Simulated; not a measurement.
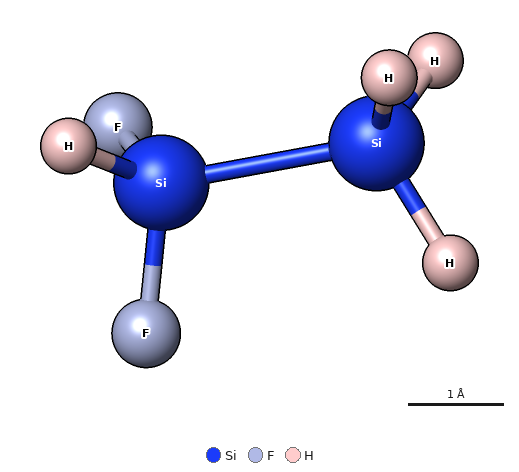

Fig. 1: The starting structure (ball-and-stick view, seen at a tilt).

## Geometry relaxation, with input and output: Si$_{2}$H$_{4}$F$_{2}$

- system: Si$_{2}$H$_{4}$F$_{2}$
- method: RKS PBE0-D4/def2-TZVP

**Log**
```
Functional definition: PBE0
  name "PBE0"
  cite "Adamo & Barone, J. Chem. Phys. 110, 6158 (1999) doi:10.1063/1.478522"
  cite "Perdew, Burke & Ernzerhof, Phys. Rev. Lett. 77, 3865 (1996) doi:10.1103/PhysRevLett.77.3865"
  parent pbe
  parameter a = 0.25
  parameter kappa = 0.804
  parameter beta = 0.06672455060314922
  exchange = (1 - a)*pbe_x(kappa = kappa, mu = beta*pi^2/3) + a*exact_x
  correlation = pbe_c(beta = beta)
1024 factors; their error is unknown
mean field evaluation 1: about -21245.8633 eV, gradient 4.2e1 eV
mean field evaluation 2: about -21242.5710 eV, gradient 6.6e1 eV
mean field evaluation 4: about -21248.3568 eV, gradient 8.5e-1 eV
mean field evaluation 8: about -21248.4472 eV, gradient 1.5e-1 eV
mean field evaluation 16: about -21248.4472 eV, gradient 1.0e-5 eV
mean field -21248.44723267 eV, -780.8660330857 hartree, gradient 1.0e-5 eV, S^2 0.000000; 0 other end points of the search recorded, 0 dependent functions left out
the calculation of the forces begins
reference -21248.44726425 eV, -780.8660342463 hartree; 25, 25 occupied and 135, 135 virtual orbitals, 1024 factors
relax step   1: F+E_penalty+E_count = -21248.57430239 eV  Δ(F+E_penalty+E_count) = +0.000e0 eV  max|allowed force component| = 5.998e-1 eV/Å  Δτ_max = 0.0000 Å  (25 SCF iters, accepted)
these checks for a lower state are left out or cut short: starts, cluster_reference, orbital_swaps, neighbouring_geometries, increment
1024 factors; their error is unknown
mean field -21248.46082636 eV, -780.8665326448 hartree, gradient 2.6e-5 eV, S^2 0.000000; 0 other end points of the search recorded, 0 dependent functions left out
the calculation of the forces begins
reference -21248.46085773 eV, -780.8665337977 hartree; 25, 25 occupied and 135, 135 virtual orbitals, 1024 factors
relax step   2: F+E_penalty+E_count = -21248.58808708 eV  Δ(F+E_penalty+E_count) = -1.378e-2 eV  max|allowed force component| = 4.001e-1 eV/Å  Δτ_max = 0.1008 Å  (28 SCF iters, accepted)
these checks for a lower state are left out or cut short: starts, cluster_reference, orbital_swaps, neighbouring_geometries, increment
1024 factors; their error is unknown
mean field -21248.47586274 eV, -780.8670852216 hartree, gradient 1.0e-5 eV, S^2 0.000000; 0 other end points of the search recorded, 0 dependent functions left out
the calculation of the forces begins
reference -21248.47589428 eV, -780.8670863807 hartree; 25, 25 occupied and 135, 135 virtual orbitals, 1024 factors
relax step   3: F+E_penalty+E_count = -21248.60336871 eV  Δ(F+E_penalty+E_count) = -1.528e-2 eV  max|allowed force component| = 4.409e-1 eV/Å  Δτ_max = 0.0711 Å  (27 SCF iters, accepted)
these checks for a lower state are left out or cut short: starts, cluster_reference, orbital_swaps, neighbouring_geometries, increment
1024 factors; their error is unknown
mean field evaluation 32: about -21248.3940 eV, gradient 4.8e-3 eV
mean field -21248.48362950 eV, -780.8673706447 hartree, gradient 8.4e-6 eV, S^2 0.000000; 0 other end points of the search recorded, 0 dependent functions left out
the calculation of the forces begins
reference -21248.48366104 eV, -780.8673718036 hartree; 25, 25 occupied and 135, 135 virtual orbitals, 1024 factors
relax step   4: F+E_penalty+E_count = -21248.61106671 eV  Δ(F+E_penalty+E_count) = -7.698e-3 eV  max|allowed force component| = 3.106e-2 eV/Å  Δτ_max = 0.0170 Å  (28 SCF iters, accepted)
these checks for a lower state are left out or cut short: starts, cluster_reference, orbital_swaps, neighbouring_geometries, increment
1024 factors; their error is unknown
mean field -21248.48304804 eV, -780.8673492764 hartree, gradient 2.2e-5 eV, S^2 0.000000; 0 other end points of the search recorded, 0 dependent functions left out
the calculation of the forces begins
reference -21248.48307953 eV, -780.8673504336 hartree; 25, 25 occupied and 135, 135 virtual orbitals, 1024 factors
relax step   5: F+E_penalty+E_count = -21248.61047086 eV  Δ(F+E_penalty+E_count) = +5.958e-4 eV  max|allowed force component| = 1.277e-1 eV/Å  Δτ_max = 0.0095 Å  (26 SCF iters, rejected (line search))
these checks for a lower state are left out or cut short: starts, cluster_reference, orbital_swaps, neighbouring_geometries, increment
1024 factors; their error is unknown
mean field -21248.48375258 eV, -780.8673751678 hartree, gradient 2.5e-5 eV, S^2 0.000000; 0 other end points of the search recorded, 0 dependent functions left out
the calculation of the forces begins
reference -21248.48378412 eV, -780.8673763267 hartree; 25, 25 occupied and 135, 135 virtual orbitals, 1024 factors
relax step   6: F+E_penalty+E_count = -21248.61119214 eV  Δ(F+E_penalty+E_count) = -1.254e-4 eV  max|allowed force component| = 2.094e-3 eV/Å  Δτ_max = 0.0047 Å  (27 SCF iters, accepted)
1024 factors; their error is unknown
mean field evaluation 64: about -21248.4838 eV, gradient 1.5e-3 eV
```

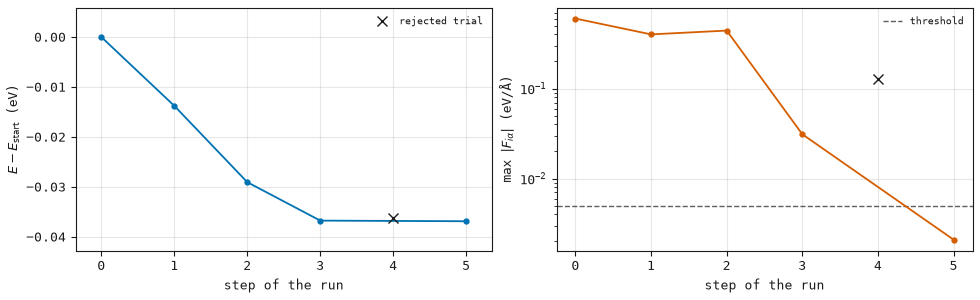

Fig. 2: Progress of the relaxation, step by step (the first geometry is step 0 here and step 1 in the log).

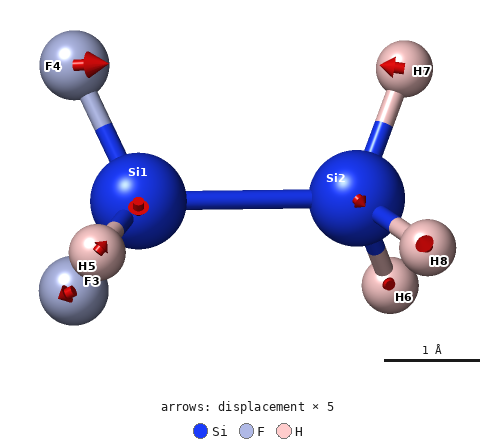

Fig. 3: The starting structure with the displacements as red arrows, magnified 5 times (ball-and-stick view, seen at a tilt). The two geometries are laid on each other by the best rigid fit. The largest move after the best rigid fit is that of F4, 0.078 Å. Largest moves by element: F 0.078 Å, H 0.054 Å, Si 0.049 Å. Among the contacts that change: Si2–H8 1.500 → 1.487 Å, Si1–Si2 2.342 → 2.351 Å, Si1–F3 1.601 → 1.593 Å, Si1–H5 1.477 → 1.482 Å. Among the angles that change: H6–Si2–H8 105.4° → 109.3°, F3–Si1–F4 104.1° → 106.9°, Si2–Si1–F3 106.9° → 109.6°. The energy falls by 0.037 eV in 5 geometry steps. Largest force component: 0.6 eV/Å at the start, 0.0021 eV/Å at the end. The line search rejected the trial step at point 4 (counted from 0) and went back. (Atoms are counted from 1 in the order of the input.)

```
mean field -21248.48375258 eV, -780.8673751678 hartree, gradient 2.4e-5 eV, S^2 0.000000; 1 other end points of the search recorded, 0 dependent functions left out
the calculation of the forces begins
reference -21248.48378412 eV, -780.8673763267 hartree; 25, 25 occupied and 135, 135 virtual orbitals, 1024 factors
Total energy: -21248.61122368 eV, -780.8720596443 hartree
Atom 0 at    -1.396688    -0.173805    -0.726320 Å, force     0.002094    -0.000437    -0.001193 eV/Å
Atom 1 at     0.822436    -0.883346    -1.044313 Å, force    -0.000294    -0.000031    -0.001610 eV/Å
Atom 2 at    -2.381813    -1.110972    -1.556471 Å, force    -0.001470    -0.000676     0.000925 eV/Å
Atom 3 at    -1.572434     1.303968    -1.294855 Å, force    -0.000450     0.001076     0.001718 eV/Å
Atom 4 at    -1.879355    -0.163758     0.674474 Å, force    -0.000404     0.000094    -0.001373 eV/Å
Atom 5 at     0.844086    -2.091112    -1.908783 Å, force     0.000301    -0.000714     0.000423 eV/Å
Atom 6 at     1.611461     0.203900    -1.678224 Å, force     0.000409    -0.000055     0.000635 eV/Å
Atom 7 at     1.416673    -1.215154     0.277713 Å, force    -0.000185     0.000743     0.000475 eV/Å
Dipole moment:     0.263617    -0.109625     0.196865 e Å
```

**Trajectory as extended XYZ (Å, eV, eV/Å), 6 frames, from step=1 to step=6**
```
8
Properties=species:S:1:pos:R:3:forces:R:3 step=1 energy=-21248.57430
Si   -1.3866   -0.1347   -0.6991   -0.5099  -0.1486  -0.5998
Si    0.8094   -0.8648   -1.0606    0.4447  -0.2226   0.3460
F    -2.3443   -1.1009   -1.5440    0.1107   0.0069   0.1274
F    -1.6451    1.3138   -1.3232    0.1910  -0.0950   0.2762
H    -1.9062   -0.1803    0.6832    0.0948   0.1497   0.0971
H     0.8515   -2.0980   -1.8907   -0.1594   0.0891  -0.0867
H     1.6600    0.1821   -1.6741   -0.0380   0.0846  -0.0610
H     1.4257   -1.2474    0.2518   -0.1339   0.1358  -0.0991
8
Properties=species:S:1:pos:R:3:forces:R:3 step=2 energy=-21248.58809
Si   -1.3935   -0.1979   -0.7408   -0.3247   0.2002  -0.1525
Si    0.8415   -0.8655   -1.0309   -0.1149  -0.1794  -0.0833
F    -2.4425   -1.0898   -1.5636    0.4001   0.0896   0.1896
F    -1.5633    1.2856   -1.3136    0.0293  -0.1262   0.1123
H    -1.8474   -0.1996    0.6700   -0.0446   0.0145  -0.0120
H     0.7971   -2.0736   -1.9003    0.1568   0.0110   0.0529
H     1.6404    0.2079   -1.6771   -0.0408  -0.0131   0.0094
H     1.4320   -1.1974    0.2995   -0.0612   0.0033  -0.1164
8
Properties=species:S:1:pos:R:3:forces:R:3 step=3 energy=-21248.60337
Si   -1.4017   -0.1723   -0.7316    0.4389  -0.1858   0.3797
Si    0.8260   -0.8828   -1.0444   -0.0873   0.0210   0.0120
F    -2.3779   -1.1120   -1.5438   -0.2892  -0.2570  -0.2843
F    -1.5706    1.2962   -1.2881   -0.0685   0.4409  -0.2160
H    -1.8865   -0.1581    0.6623   -0.0133  -0.0095   0.1193
H     0.8397   -2.0888   -1.9122    0.0209   0.0013   0.0032
H     1.6156    0.2058   -1.6767    0.0022  -0.0120   0.0021
H     1.4198   -1.2183    0.2777   -0.0037   0.0011  -0.0160
8
Properties=species:S:1:pos:R:3:forces:R:3 step=4 energy=-21248.61107
Si   -1.3966   -0.1735   -0.7246    0.0030  -0.0012  -0.0311
Si    0.8228   -0.8833   -1.0440   -0.0067   0.0024  -0.0070
F    -2.3816   -1.1086   -1.5568   -0.0056  -0.0207   0.0091
F    -1.5756    1.3019   -1.2977    0.0092   0.0173   0.0149
H    -1.8784   -0.1634    0.6763   -0.0028   0.0022   0.0012
H     0.8452   -2.0900   -1.9099   -0.0037  -0.0032   0.0020
H     1.6128    0.2030   -1.6779    0.0002   0.0044   0.0035
H     1.4157   -1.2164    0.2778    0.0063  -0.0012   0.0075
8
Properties=species:S:1:pos:R:3:forces:R:3 step=5 energy=-21248.61047 accepted=F
Si   -1.3969   -0.1745   -0.7340   -0.0108  -0.0003   0.1277
Si    0.8225   -0.8828   -1.0410    0.0185  -0.0117  -0.0079
F    -2.3876   -1.1110   -1.5570    0.0081   0.0014  -0.0260
F    -1.5732    1.3055   -1.2945   -0.0020   0.0065  -0.0287
H    -1.8724   -0.1665    0.6709   -0.0043   0.0011  -0.0262
H     0.8386   -2.0902   -1.9053    0.0167  -0.0082  -0.0088
H     1.6092    0.2056   -1.6753    0.0085  -0.0020  -0.0073
H     1.4240   -1.2164    0.2793   -0.0346   0.0130  -0.0228
8
Properties=species:S:1:pos:R:3:forces:R:3 step=6 energy=-21248.61119
Si   -1.3967   -0.1738   -0.7263    0.0021  -0.0004  -0.0012
Si    0.8224   -0.8833   -1.0443   -0.0003   0.0000  -0.0016
F    -2.3818   -1.1110   -1.5565   -0.0015  -0.0007   0.0009
F    -1.5724    1.3040   -1.2949   -0.0004   0.0011   0.0017
H    -1.8794   -0.1638    0.6745   -0.0004   0.0001  -0.0014
H     0.8441   -2.0911   -1.9088    0.0003  -0.0007   0.0004
H     1.6115    0.2039   -1.6782    0.0004  -0.0001   0.0006
H     1.4167   -1.2152    0.2777   -0.0002   0.0007   0.0005
```

The run was set up as follows.

**The input**
```yaml
crystal:
  periodic: [false, false, false]
  atoms:
    - {symbol: Si, position_ang: [-1.386632, -0.134687, -0.699122]}
    - {symbol: Si, position_ang: [0.809379, -0.864799, -1.060637]}
    - {symbol: F, position_ang: [-2.344263, -1.100918, -1.544000]}
    - {symbol: F, position_ang: [-1.645062, 1.313789, -1.323232]}
    - {symbol: H, position_ang: [-1.906156, -0.180312, 0.683232]}
    - {symbol: H, position_ang: [0.851470, -2.098024, -1.890710]}
    - {symbol: H, position_ang: [1.659980, 0.182109, -1.674134]}
    - {symbol: H, position_ang: [1.425650, -1.247437, 0.251823]}
basis:
  gaussian: {orbitals: def2-TZVP}
hamiltonian: {xc: pbe0, dispersion: d4}
relax: {f_tol: 0.005, max_steps: 200}
```

Launched with:
```bash
dft run in.yaml --threads 4 --pin off --events-out ev --progress --plain --max-ram 46080MiB --backend cuda --devices 0, --max-vram 37GiB
```

**Results in brief**

- outcome: converged
- total energy: −21248.6112 eV
- mean-field energy: −21248.4838 eV
- dispersion energy: −0.1274 eV
- SCF solution under orbital rotations: stable
- largest force (length of the vector) at the end: 0.002 eV/Å
- dipole moment: 1.67 D
- hardware: 4 CPU threads and a GPU, shared host
- wall time: 8.5 s (CPU time 11 s)
- peak memory: 0.85 GiB

Hardware: one NVIDIA H100 GPU, with 4 threads of AMD EPYC 7R13. The machine and GPU were shared, and the program was a development build.
